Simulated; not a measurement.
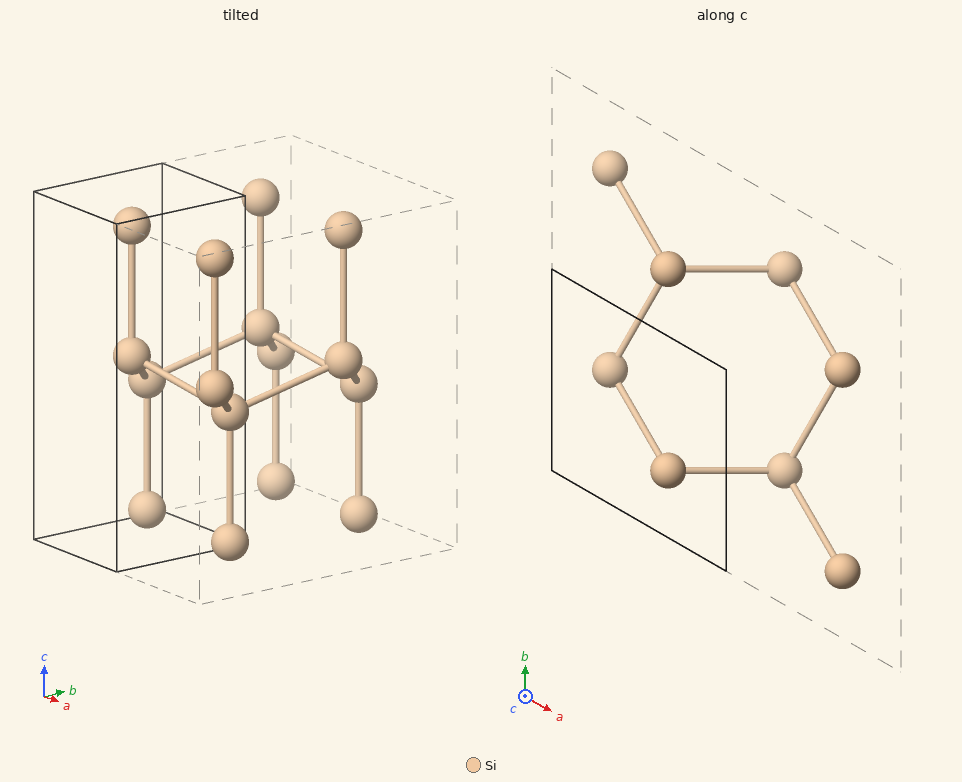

We look at a ball-and-stick model of the crystal slightly off an axis and along the c axis. A block of 2×2×1 cells is shown, with one conventional unit cell in solid outline.

The element is silicon. It is primitive hexagonal, space group P6_3/mmc (No. 194). Type of structure: hexagonal diamond (lonsdaleite type). The cell holds four atoms. The coordination shell of Si holds four Si in a tetrahedral arrangement. The bonds build a three-dimensional framework.

It goes back to a structure listed in the Materials Project. Earlier steps of the study may have refined or changed the cell and positions. It went into a calculation with the program.

The run behind this (4 atoms in its input, 2 SCF iterations) took 6.2 s (wall time) on one thread of virtual AMD Turin (Zen 5), with a peak memory of 0.38 GiB. The host was shared, and the program was a development build.
